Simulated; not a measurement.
# Travelling and decaying states in ZnGa₂S₄

ZnGa₂S₄ in the tetragonal space group I4̄2m; a = 5.195 Å and c = 10.772 Å. The states were computed for this cell by PBE. Shown are waves along the normal of the (001) plane, without any component across it: on the right those that travel, on the left how fast the others decay. Energies count from the highest filled level.

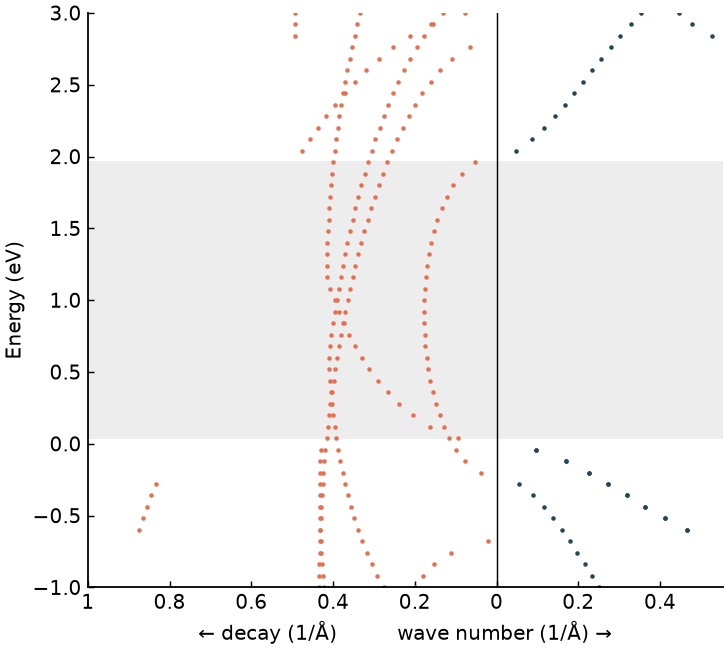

In the shaded range no wave travels along this direction; there every state dies off. The slowest one falls off by a factor e over 5.6 Å where it decays the fastest, 0.9 eV above the lower edge of that range. The chance to tunnel goes with the square of the amplitude: a layer 1.5 nm thick passes of the order of exp(−2 × 0.18 × 15) = 0.005 of the waves at that energy. PBE makes the gap too small as a rule, and with it the decay. Whether ZnGa₂S₄ takes this structure at room conditions isn't tested here.

Measured cost: 95 s on 2 threads of Arm Neoverse N1, shared host (SCF and transmission, PBE, ZnGa2S4, 7 atoms, k-mesh 5×5×5, cutoff 420 eV).
